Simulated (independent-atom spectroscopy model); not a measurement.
**Characterising Ca4Al6WO16 on paper**

Ahead of a measurement on Ca4Al6WO16, estimate its core-loss edges, its electron mean free paths, its thin-foil X-ray spectrum and its fluorescence spectrum.

The numbers are computed with independent-atom spectroscopy model (version 2): independent atoms, textbook formulas over atomic cross sections; no chemical shifts or fine structure; level and line energies, yields and scattering factors come from tables.

## Step 1: What is given

```
formula          : Ca4Al6WO16
density          : 2.989 g/cm³ (from a DFT-relaxed cell)
molar mass       : 762.03 g/mol
atoms per volume : 63.8 per nm³
```

| element | atoms (%) | mass (%) |
| --- | --- | --- |
| Ca | 14.8 | 21.0 |
| Al | 22.2 | 21.2 |
| W | 3.7 | 24.1 |
| O | 59.3 | 33.6 |

## Step 2: EELS edges

Model: core-loss signal of a thin specimen = atoms x partial cross section (first Born, Dirac-Hartree-Slater continuum), each subshell from its own tabulated edge; single scattering, no white lines; K, p, d and f edges from 35 to 3200 eV, the lower partner alone where a pair is split widely.

Settings:

```json
{
  "elements": ["Ca", "Al", "W", "O"],
  "counts": [4, 6, 1, 16],
  "density": 2.989,
  "beam_energy": 200,
  "collection_angle": 20,
  "window": 100
}
```

Units: density in g/cm³, beam_energy in keV, collection_angle in mrad, window in eV.

Values from the result record (blanks as "-"):

```text
status: converged
edge_element: ["W", "Al", "W", "Ca", "W", "O", "Al", "W"]
edge_name: ["O23", "L23", "N45", "L23", "N3", "K", "K", "M5"]
edge_energy [eV]: [36.8, 72.5, 243.5, 346.2, 423.6, 532.0, 1559.0, 1809.0]
edge_cross_section [b]: [161140.0, 134590.0, 4882.7, 13876.0, 1263.6, 1752.4, 147.19, 326.49]
edge_signal [% of strongest]: [19.954, 100.0, 0.60463, 6.873, 0.15647, 3.4721, 0.10936, 0.04043]
```

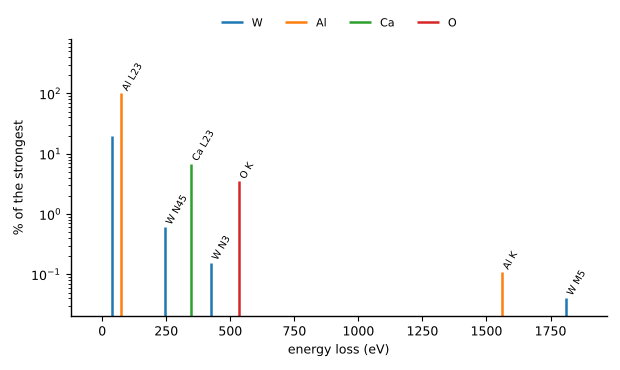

Stick spectrum (EELS), without widths or background.

## Step 3: Electron mean free paths

Model: electron mean free paths: inelastic by TPP-2M with the stated gap parameter, elastic and transport from Dirac partial-wave cross sections of free atoms, attenuation length as the inelastic path times 1 - 0.738 albedo.

Settings:

```json
{
  "elements": ["Ca", "Al", "W", "O"],
  "counts": [4, 6, 1, 16],
  "density": 2.989,
  "electron_energy": [300.0, 500.0, 1000.0, 1200.0, 1240.0, 3000.0, 5000.0, 8590.0],
  "valence_electrons": 128,
  "tpp_gap_parameter": 0.0
}
```

Units: density in g/cm³, electron_energy in eV, tpp_gap_parameter in eV.

Values from the result record (blanks as "-"):

```text
status: converged
inelastic [nm]: [0.93796, 1.3283, 2.2258, 2.5646, 2.6313, 5.3605, 8.1977, 12.96]
elastic [nm]: [0.68963, 0.95272, 1.5099, 1.7178, 1.758, 3.3819, 5.063, 7.8891]
transport [nm]: [2.7749, 5.2076, 12.999, 16.821, 17.615, 64.116, 141.28, 335.4]
albedo: [0.25263, 0.20323, 0.1462, 0.13229, 0.12997, 0.077155, 0.054843, 0.037202]
attenuation_length [nm]: [0.76309, 1.1291, 1.9857, 2.3142, 2.3789, 5.0552, 7.8659, 12.604]
plasmon_energy [eV]: 20.406
```

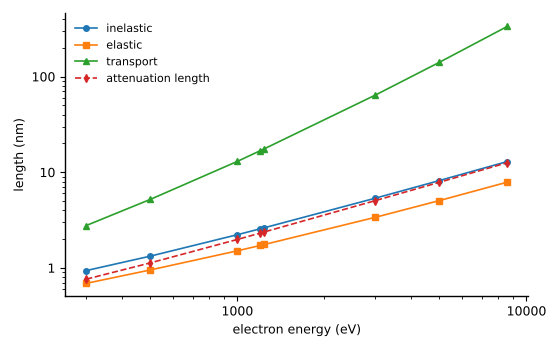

Mean free paths and the attenuation length against electron energy.

## Step 4: X-ray lines from a thin foil

Model: thin-foil X-ray emission: photons = atoms x relativistic binary-encounter-Bethe cross section (averaged denominator) with Coster-Kronig feeding x tabulated yield and branching; no absorption or detector response; main K, L (from Ca) and M (from Gd) lines over 0.5 percent, close pairs merged.

Settings:

```json
{
  "elements": ["Ca", "Al", "W", "O"],
  "counts": [4, 6, 1, 16],
  "density": 2.989,
  "beam_energy": 80.0,
  "range_end": 10
}
```

Units: density in g/cm³, beam_energy in keV, range_end in keV.

Values from the result record (blanks as "-"):

```text
status: converged
line_element: ["Ca", "Ca", "Ca", "O", "Al", "Al", "W", "W", "Ca", "Ca", "W", "W", "W", "W", "W"]
line_name: ["Ll", "Ln", "Lb3+4", "Ka1+2", "Ka1+2", "Kb1+3", "Ma1+2", "Mb", "Ka1+2", "Kb1+3", "La1+2", "Lb4", "Lb1", "Lb3", "Lb2+15"]
line_energy [keV]: [0.3027, 0.3063, 0.4124, 0.5249, 1.4867, 1.5541, 1.7733, 1.8337, 3.6905, 4.0127, 8.3912, 9.5249, 9.6724, 9.8188, 9.9601]
line_intensity [% of strongest]: [4.4871, 2.2293, 1.3118, 100.0, 57.219, 0.75598, 18.998, 5.9822, 43.899, 5.5162, 9.1088, 0.59359, 3.9764, 0.74312, 1.613]
```

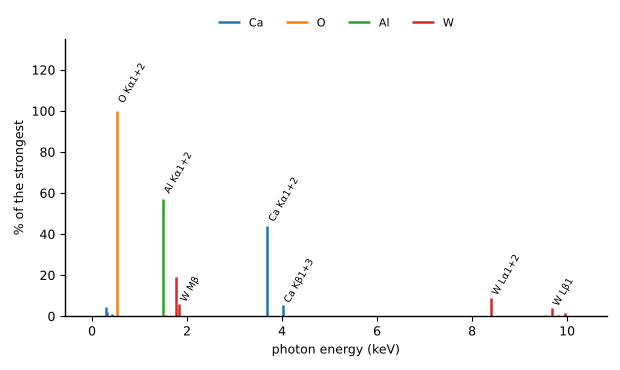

Stick spectrum (EDX), without widths or background.

## Step 5: XRF spectrum

Model: primary fluorescence of a thick sample under monochromatic X-rays (Sherman equation, cascade cross sections of xraylib); no secondary enhancement or detector response; lines over 1 keV and 0.3 percent, close pairs merged; depth is the 1/e depth of the way in and out.

Settings:

```json
{
  "elements": ["Ca", "Al", "W", "O"],
  "counts": [4, 6, 1, 16],
  "density": 2.989,
  "photon_energy": 17.479,
  "incidence_angle": 90,
  "take_off_angle": 30
}
```

Units: density in g/cm³, photon_energy in keV, incidence_angle in degrees, take_off_angle in degrees.

Values from the result record (blanks as "-"):

```text
status: converged
line_element: ["W", "W", "Ca", "Ca", "W", "W", "W", "W", "W", "W", "W", "W", "W", "W"]
line_name: ["Ma1+2", "Mb", "Ka1+2", "Kb1+3", "Ll", "La1+2", "Ln", "Lb4", "Lb6", "Lb1", "Lb3", "Lb2+15", "Lg1", "Lg2+3"]
line_energy [keV]: [1.7733, 1.8337, 3.6905, 4.0127, 7.3872, 8.3912, 8.7244, 9.5249, 9.6118, 9.6724, 9.8188, 9.9601, 11.285, 11.646]
line_intensity [% of strongest]: [1.054, 0.35003, 5.462, 0.84271, 3.4826, 100.0, 1.9763, 11.166, 1.5131, 92.209, 14.919, 25.826, 15.541, 5.295]
line_depth [um]: [1.1263, 1.0834, 3.6299, 4.4569, 13.094, 17.6, 19.224, 23.333, 23.794, 24.118, 24.904, 25.668, 21.841, 19.38]
```

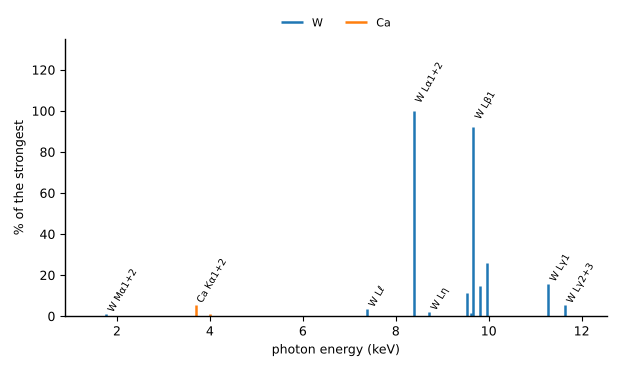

Stick spectrum (XRF), without widths or background.

## Step 6: Results

| quantity | value |
| --- | --- |
| strongest loss edge | Al L23, 72.50 eV |
| inelastic path at 1000 eV | 2.23 nm |
| attenuation length there | 1.99 nm |
| free-electron plasmon energy | 20.4 eV |
| strongest thin-foil line | O Kα1+2, 0.5249 keV |
| strongest fluorescence line | W Lα1+2, 8.391 keV |
| depth of that line | 17.6 μm |

What this shows: In the loss spectrum the strongest is Al L23 at 72.50 eV; Al gives 76 % of the summed signal with 22 % of the atoms. Three attenuation lengths at 1000 eV make 6.0 nm, the depth that gives 95 % of the signal at normal exit. Above that the inelastic path grows about as energy to the power 0.82. With the gap parameter at zero the paths are too short if the compound is an insulator. The strongest feature of the thin-foil spectrum is O Kα1+2 at 0.5249 keV. With 59 % of the atoms, O carries 39 % of the listed signal. The strongest feature of the fluorescence is W Lα1+2 at 8.391 keV. With 4 % of the atoms, W carries 98 % of the listed signal. W Lβ1 follows closely at 92 %. Al and O show nothing within the model's range and threshold. Bonding is absent from the model, so shifts and fine structure near edges are missing.
